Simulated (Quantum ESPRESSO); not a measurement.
# The crystal structure of In₂NiS₄

In₂NiS₄ in the cubic space group Fd3̄m, with a = 10.283 Å. Cell and atoms were relaxed with PBEsol with D3(BJ) dispersion in Quantum ESPRESSO.

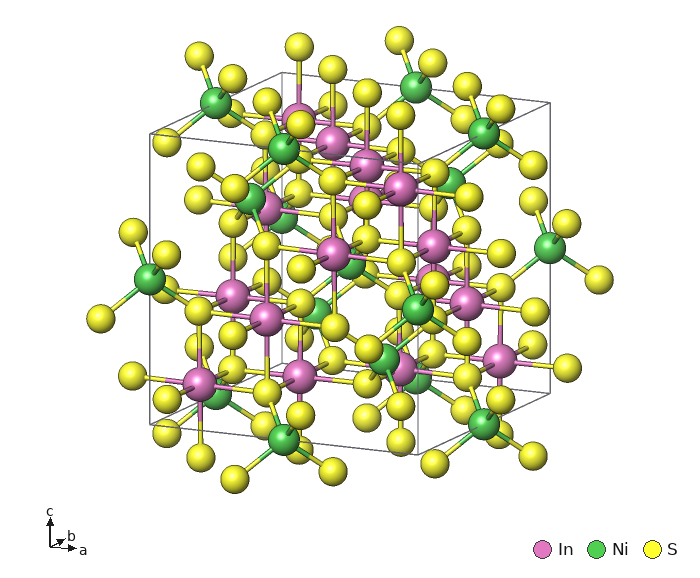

The frame is the conventional cell. Atoms beyond the cell are drawn where they complete the neighbours of those inside.

Around each In lie six S, at the corners of an octahedron, 2.59 Å away. Around each Ni lie four S, at the corners of a regular tetrahedron, 2.19 Å away. The InS₆ octahedra share edges with one another. No two NiS₄ tetrahedra have an atom in common. Each S is bound to three In and one Ni. The bonds link all atoms into one three-dimensional net.

The conventional cell holds 8 formula units in 1087.2 Å³, which makes a density of 5.09 g/cm³.

Run time: 19 min on 4 MPI ranks of Arm Neoverse V2, shared host (Quantum ESPRESSO's pw.x, cell relaxation, PBEsol+D3(BJ), spin-polarised, In2NiS4, 14 atoms, k-mesh 4×4×4, cutoff 612.3 eV).

[This study's Quantum ESPRESSO runs used version 7.5.]
